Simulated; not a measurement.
Run report: Ge⁷⁺, atomic calculation

System: Ge⁷⁺ (Z = 32, 25 electrons) in the configuration [Ne] 3s1 3p6 3d8 (high spin).
Method: non-relativistic Kohn-Sham, PBE, spin-polarised, spherical densities, point nucleus (the in-house radial solver).

Input:
```
Z 32
configuration [Ne] 3s1 3p6 3d8
relativity non-relativistic
functional pbe,pbe
spin polarised
nucleus point
```

Energies in input and log are in hartree, lengths in bohr.

Output:
```
1s      1   1.0000        -402.55921520
2s      1   1.0000         -54.61790270
2p      1   3.0000         -49.22952327
3s      1   1.0000         -11.09605004
3p      1   3.0000          -9.28691764
3d      1   5.0000          -6.12623839
1s      2   1.0000        -402.52966211
2s      2   1.0000         -54.52046806
2p      2   3.0000         -49.15091314
3s      2   0.0000         -10.90609049
3p      2   3.0000          -9.10077295
3d      2   3.0000          -5.94592147
Etot -2054.8213560258027
Ekin 2053.7045043578146
Encl -4787.4271084576485
Eh 752.9699241428953
Exc -74.06867606886397
err 6.059631298813666e-10
it 15
```

Orbitals:

| orbital | occupation | energy (eV) | ⟨r⟩ (bohr) | outer maximum (bohr) |
| --- | --- | --- | --- | --- |
| 1s up | 1 | −10954.2 | 0.04785 | 0.0316 |
| 1s down | 1 | −10953.4 | 0.04785 | 0.0316 |
| 2s up | 1 | −1486.2 | 0.2138 | 0.179 |
| 2s down | 1 | −1483.6 | 0.2136 | 0.179 |
| 2p up | 3 | −1339.6 | 0.1852 | 0.143 |
| 2p down | 3 | −1337.5 | 0.1850 | 0.143 |
| 3s up | 1 | −301.939 | 0.6143 | 0.544 |
| 3s down | 0 | −296.770 | 0.6167 | 0.545 |
| 3p up | 3 | −252.710 | 0.6205 | 0.537 |
| 3p down | 3 | −247.645 | 0.6237 | 0.538 |
| 3d up | 5 | −166.703 | 0.6265 | 0.478 |
| 3d down | 3 | −161.797 | 0.6330 | 0.480 |

Slater integrals of the outer shells (hartree):

```tsv
integral	value
F0(3d,3d)	1.4561
F2(3d,3d)	0.7081
F4(3d,3d)	0.4478
F0(3d,3p)	1.4469
F2(3d,3p)	0.7016
G1(3d,3p)	0.8417
G3(3d,3p)	0.5266
F0(3d,3s)	1.4524
G2(3d,3s)	0.6398
F0(3d,2p)	1.9494
F2(3d,2p)	0.4457
G1(3d,2p)	0.3580
G3(3d,2p)	0.2042
F0(3p,3p)	1.4528
F2(3p,3p)	0.7329
F0(3p,3s)	1.4577
G1(3p,3s)	0.9654
F0(3p,2p)	1.9584
F2(3p,2p)	0.4136
G0(3p,2p)	0.1602
```

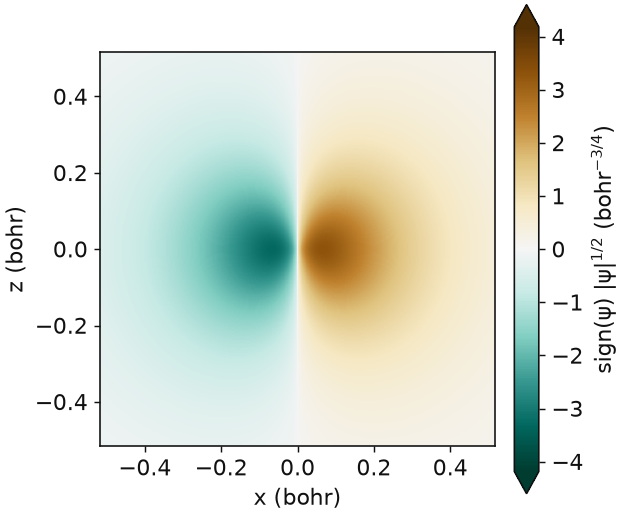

**Figure 1.** The 2p(x) orbital of down spin. The radial function comes from the spherical calculation and is multiplied by a real spherical harmonic; the overall sign is chosen so that the largest lobe of P(r) is positive. In the xz plane through the nucleus, the colour gives the signed square root of ψ. It has the nodal plane yz and no radial node. The maximum of P² lies at 0.143 bohr, ⟨r⟩ = 0.185 bohr, 90 % of the charge lies within 0.302 bohr, and the eigenvalue is −1337 eV, with 3 electrons in the shell for this spin.

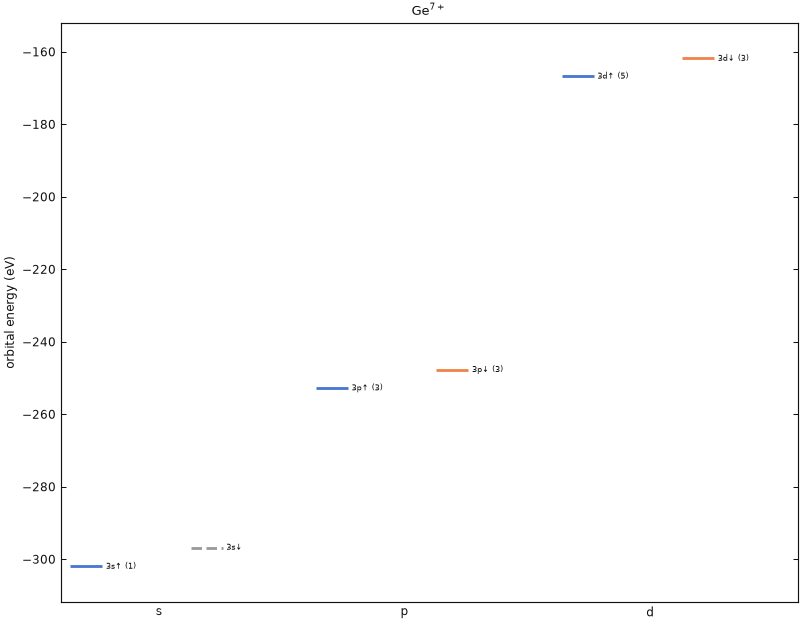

**Figure 2.** The outer levels are drawn (occupations in brackets, up spins at the left of each column and down spins at the right, empty levels dashed). The highest occupied level is 3d down at −161.8 eV. The highest 4 occupied levels, from the top down, are 3d down (−161.8 eV), 3d up (−166.7 eV), 3p down (−247.6 eV), 3p up (−252.7 eV). The lowest empty level drawn is 3s down at −296.8 eV, below the highest occupied one, so this filling isn't the aufbau one. The largest exchange splitting (down less up) among the shells drawn in both spins is that of 3s, 5.17 eV. The order isn't aufbau: the empty 3s down level lies under the highest occupied one.

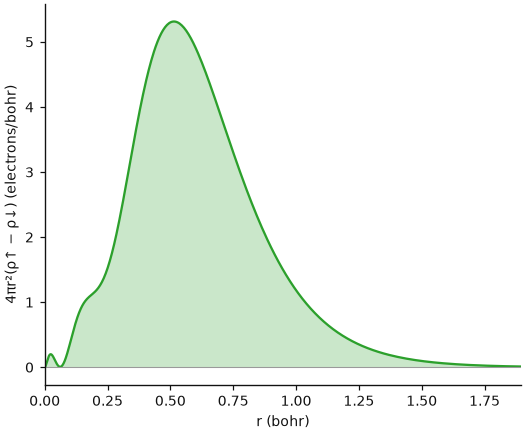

**Figure 3.** The radial spin density. The curve integrates to 3 unpaired electrons, held by 3s (+1) and 3d (+2). Its largest value, 5.31 electrons/bohr, lies near r = 0.52 bohr. Regions of the opposite sign are negligible. At the nucleus the spin density is 157 bohr⁻³.

Key numbers:

```tsv
quantity	value
outcome	converged
total energy	−2054.8214 hartree
kinetic energy	2053.7045 hartree
electron–nucleus energy	−4787.4271 hartree
Hartree energy	752.969924 hartree
exchange–correlation energy	−74.068676 hartree
radius at density 0.001 e/bohr³	1.97 bohr
SCF iterations	15
hardware	1 CPU thread, shared host
```

Run time: the run behind this needed 0.16 s of wall time on one thread (processor not recorded).
